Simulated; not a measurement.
# Geometry relaxation of CH$_{4}$

CH$_{4}$, computed with RKS PBE0-D4/def2-TZVP.

Figures and captions count atoms from 1; the log counts them from 0 in places.

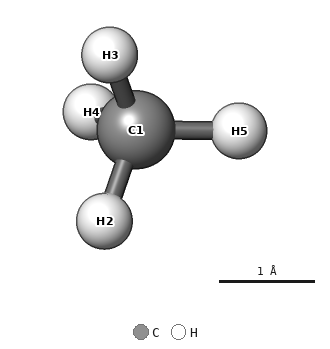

Fig. 1: The starting structure (ball-and-stick view, seen at a tilt; atoms are numbered from 1 in the order of the input).

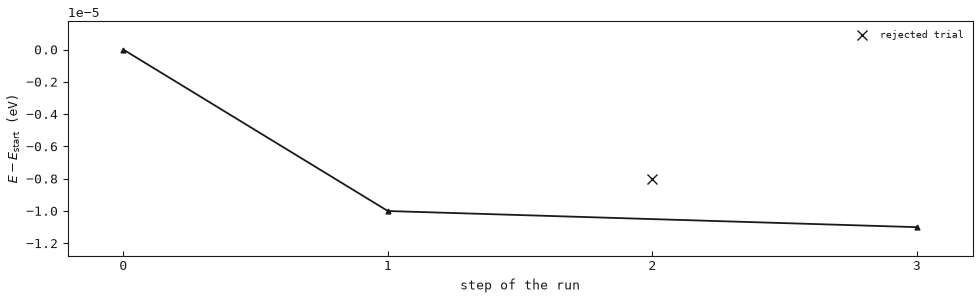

Fig. 2: Progress of the relaxation, step by step (the first geometry is step 0 here and step 1 in the log). No atom moves by more than 0.005 Å after the best rigid fit. After 3 geometry steps the energy has fallen by next to nothing (0.0 eV). Largest force component: 0.012 eV/Å at the start, 0.0016 eV/Å at the end. The line search rejected the trial step at point 2 (counted from 0) and went back.

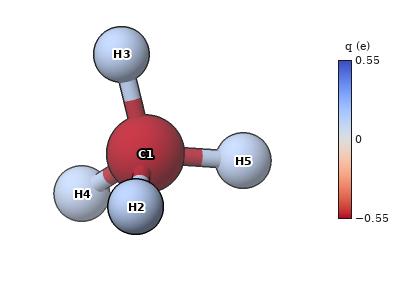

Fig. 3: Mulliken charges, as the colour of each atom (ball-and-stick view, seen at a tilt; atoms are numbered from 1 in the order of the input; Mulliken charges depend strongly on the basis). By element: C −0.53 and H +0.13 e.

These pictures come from the run below.

**The input**
```yaml
crystal:
  periodic: [false, false, false]
  atoms:
    - {symbol: C, position_ang: [-0.289073, -0.183660, -2.759289]}
    - {symbol: H, position_ang: [0.772652, -0.258217, -2.526468]}
    - {symbol: H, position_ang: [-0.667333, 0.780642, -2.421012]}
    - {symbol: H, position_ang: [-0.828058, -0.982690, -2.251095]}
    - {symbol: H, position_ang: [-0.433146, -0.273956, -3.835569]}
basis:
  gaussian: {orbitals: def2-TZVP}
hamiltonian: {xc: pbe0, dispersion: d4}
relax: {f_tol: 0.005, max_steps: 200}
```

Command:
```bash
dft run in.yaml --threads 4 --pin off --events-out ev --progress --plain --max-ram 9574MiB
```

**What the program printed**
```
Functional definition: PBE0
  name "PBE0"
  cite "Adamo & Barone, J. Chem. Phys. 110, 6158 (1999) doi:10.1063/1.478522"
  cite "Perdew, Burke & Ernzerhof, Phys. Rev. Lett. 77, 3865 (1996) doi:10.1103/PhysRevLett.77.3865"
  parent pbe
  parameter a = 0.25
  parameter kappa = 0.804
  parameter beta = 0.06672455060314922
  exchange = (1 - a)*pbe_x(kappa = kappa, mu = beta*pi^2/3) + a*exact_x
  correlation = pbe_c(beta = beta)
356 factors; their error is unknown
mean field evaluation 1: about -1096.8579 eV, gradient 4.5e1 eV
mean field evaluation 2: about -1096.2128 eV, gradient 4.5e1 eV
mean field evaluation 4: about -1101.3635 eV, gradient 5.3e-2 eV
mean field evaluation 8: about -1101.3564 eV, gradient 9.9e-4 eV
mean field -1101.35638193 eV, -40.4741005097 hartree, gradient 4.7e-5 eV, S^2 0.000000; 0 other end points of the search recorded, 0 dependent functions left out
the calculation of the forces begins
reference -1101.35640183 eV, -40.4741012411 hartree; 5, 5 occupied and 50, 50 virtual orbitals, 356 factors
relax step   1: F+E_penalty+E_count = -1101.37547199 eV  Δ(F+E_penalty+E_count) = +0.000e0 eV  max|allowed force component| = 1.217e-2 eV/Å  Δτ_max = 0.0000 Å  (19 SCF iters, accepted)
these checks for a lower state are left out or cut short: starts, cluster_reference, orbital_swaps, neighbouring_geometries, increment
356 factors; their error is unknown
mean field evaluation 16: about -1101.3564 eV, gradient 5.0e-5 eV
mean field -1101.35639157 eV, -40.4741008640 hartree, gradient 2.2e-5 eV, S^2 0.000000; 0 other end points of the search recorded, 0 dependent functions left out
the calculation of the forces begins
reference -1101.35641147 eV, -40.4741015954 hartree; 5, 5 occupied and 50, 50 virtual orbitals, 356 factors
relax step   2: F+E_penalty+E_count = -1101.37548172 eV  Δ(F+E_penalty+E_count) = -9.733e-6 eV  max|allowed force component| = 6.139e-3 eV/Å  Δτ_max = 0.0005 Å  (23 SCF iters, accepted)
these checks for a lower state are left out or cut short: starts, cluster_reference, orbital_swaps, neighbouring_geometries, increment
356 factors; their error is unknown
mean field -1101.35638986 eV, -40.4741008011 hartree, gradient 2.2e-5 eV, S^2 0.000000; 0 other end points of the search recorded, 0 dependent functions left out
the calculation of the forces begins
reference -1101.35640976 eV, -40.4741015326 hartree; 5, 5 occupied and 50, 50 virtual orbitals, 356 factors
relax step   3: F+E_penalty+E_count = -1101.37548046 eV  Δ(F+E_penalty+E_count) = +1.257e-6 eV  max|allowed force component| = 6.204e-3 eV/Å  Δτ_max = 0.0003 Å  (22 SCF iters, rejected (line search))
these checks for a lower state are left out or cut short: starts, cluster_reference, orbital_swaps, neighbouring_geometries, increment
356 factors; their error is unknown
mean field evaluation 32: about -1101.3564 eV, gradient 2.2e-5 eV
mean field -1101.35639246 eV, -40.4741008966 hartree, gradient 2.2e-5 eV, S^2 0.000000; 0 other end points of the search recorded, 0 dependent functions left out
the calculation of the forces begins
reference -1101.35641236 eV, -40.4741016280 hartree; 5, 5 occupied and 50, 50 virtual orbitals, 356 factors
relax step   4: F+E_penalty+E_count = -1101.37548263 eV  Δ(F+E_penalty+E_count) = -9.126e-7 eV  max|allowed force component| = 1.617e-3 eV/Å  Δτ_max = 0.0002 Å  (23 SCF iters, accepted)
356 factors; their error is unknown
mean field -1101.35639246 eV, -40.4741008966 hartree, gradient 2.2e-5 eV, S^2 0.000000; 1 other end points of the search recorded, 0 dependent functions left out
the calculation of the forces begins
reference -1101.35641236 eV, -40.4741016280 hartree; 5, 5 occupied and 50, 50 virtual orbitals, 356 factors
Total energy: -1101.37550254 eV, -40.4748031791 hartree
Atom 0 at    -0.288997    -0.183585    -2.758740 Å, force    -0.000018     0.000385     0.001617 eV/Å
Atom 1 at     0.773082    -0.258181    -2.526873 Å, force     0.000351    -0.000020    -0.000418 eV/Å
Atom 2 at    -0.667492     0.780909    -2.421309 Å, force    -0.000045    -0.000025    -0.000422 eV/Å
Atom 3 at    -0.828436    -0.982999    -2.251498 Å, force    -0.000235    -0.000216    -0.000447 eV/Å
Atom 4 at    -0.433114    -0.274025    -3.835014 Å, force    -0.000053    -0.000124    -0.000331 eV/Å
Dipole moment:     0.000003     0.000002     0.000017 e Å
```

**Trajectory as extended XYZ (Å, eV, eV/Å), 4 frames, from step=1 to step=4**
```
5
Properties=species:S:1:pos:R:3:forces:R:3 step=1 energy=-1101.37547
C    -0.2891   -0.1837   -2.7593   -0.0015   0.0038   0.0122
H     0.7727   -0.2582   -2.5265    0.0073  -0.0001  -0.0046
H    -0.6673    0.7806   -2.4210   -0.0013   0.0015  -0.0046
H    -0.8281   -0.9827   -2.2511   -0.0044  -0.0041  -0.0048
H    -0.4331   -0.2740   -3.8356   -0.0001  -0.0011   0.0019
5
Properties=species:S:1:pos:R:3:forces:R:3 step=2 energy=-1101.37548
C    -0.2890   -0.1836   -2.7589   -0.0001   0.0015   0.0061
H     0.7730   -0.2582   -2.5268    0.0013  -0.0001  -0.0016
H    -0.6675    0.7809   -2.4212   -0.0002  -0.0001  -0.0016
H    -0.8284   -0.9829   -2.2514   -0.0009  -0.0008  -0.0017
H    -0.4331   -0.2740   -3.8351   -0.0002  -0.0005  -0.0013
5
Properties=species:S:1:pos:R:3:forces:R:3 step=3 energy=-1101.37548 accepted=F
C    -0.2890   -0.1836   -2.7587    0.0000   0.0000  -0.0001
H     0.7733   -0.2582   -2.5269   -0.0060   0.0004  -0.0013
H    -0.6676    0.7811   -2.4213    0.0021  -0.0055  -0.0019
H    -0.8286   -0.9832   -2.2514    0.0031   0.0045  -0.0029
H    -0.4331   -0.2740   -3.8352    0.0008   0.0005   0.0062
5
Properties=species:S:1:pos:R:3:forces:R:3 step=4 energy=-1101.37548
C    -0.2890   -0.1836   -2.7587    0.0000   0.0004   0.0016
H     0.7731   -0.2582   -2.5269    0.0004   0.0000  -0.0004
H    -0.6675    0.7809   -2.4213    0.0000   0.0000  -0.0004
H    -0.8284   -0.9830   -2.2515   -0.0002  -0.0002  -0.0004
H    -0.4331   -0.2740   -3.8350   -0.0001  -0.0001  -0.0003
```

**Key numbers**

- outcome: converged
- total energy: −1101.3755 eV
- mean-field energy: −1101.3564 eV
- dispersion energy: −0.0191 eV
- SCF solution under orbital rotations: stable
- largest force (length of the vector) at the end: 0.002 eV/Å
- dipole moment: 0.00 D
- hardware: 4 threads of Intel Xeon, 31 GiB of memory available, shared host
- peak memory: 0.51 GiB

The PBE0-D4/def2-TZVP relaxation behind this (5 atoms in its input) took 0.5 s on 4 threads of Intel Xeon 6975P-C. The machine was shared with other jobs. The program was a development build.
